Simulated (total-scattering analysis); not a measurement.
# Structure factor of Li⁺ TFSI⁻ in tetrahydrofuran and diglyme

Li⁺ TFSI⁻ in tetrahydrofuran and diglyme at 430 K, in a periodic box of 792 atoms; classical molecular dynamics, Joung-Cheatham ions (J. Phys. Chem. B 112, 9020 (2008)); MMFF94 bonds, angles, torsions, charges and radii (Halgren, J. Comput. Chem. 17, 490 (1996)) in harmonic and 12-6 forms; charges of ions scaled by 0.8. The density is 1.17 g/cm³, the mean pressure 0.1 GPa at fixed volume. All curves are averages over 8.4 ps.

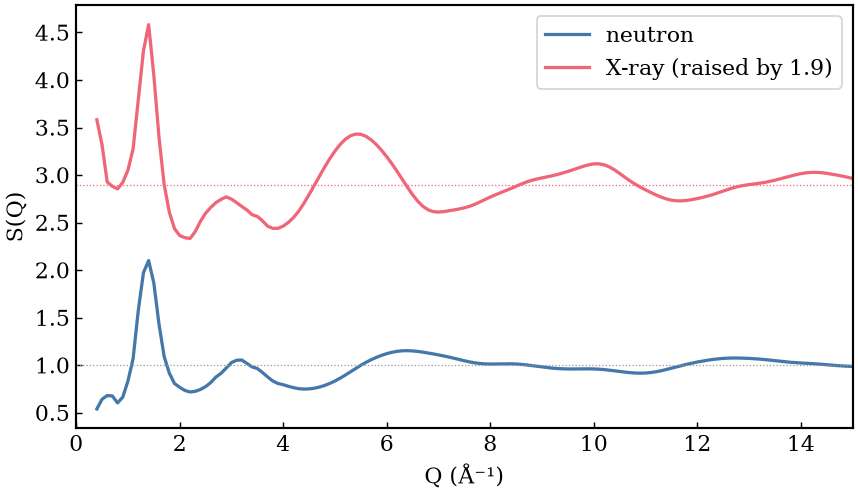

The X-ray curve is highest at Q = 1.39 Å⁻¹ (S ≈ 2.7), the neutron curve at 1.39 Å⁻¹ (S ≈ 2.1). The two differ because they weigh the pairs of atoms differently: C–O counts for 19 % with X-rays (at Q = 0, by the numbers of electrons) and 7 % with neutrons, H–H for 1 % and 28 %. For neutrons all hydrogen is taken as deuterium. The first clear peak of the X-ray curve, at 1.39 Å⁻¹, stands for a repeat length of 2π/Q = 4.52 Å. Towards small Q the X-ray curve rises again, to 1.7 at 0.4 Å⁻¹. Seen by X-rays, the sample isn't even over distances of 16 Å and more, which a box of this size shows only roughly.

Measured cost: 2.1 min on 1 thread of Arm Neoverse V2, shared host (LAMMPS, dynamics of 48300 steps in all, LiH44C22S2NO12F6, 792 atoms).

[The MMFF94 radii named for the starting cell were scaled by 0.96; in molecules described by MMFF94, hydrogen bound to N, O or S took a small fixed 12-6 site in their place.]
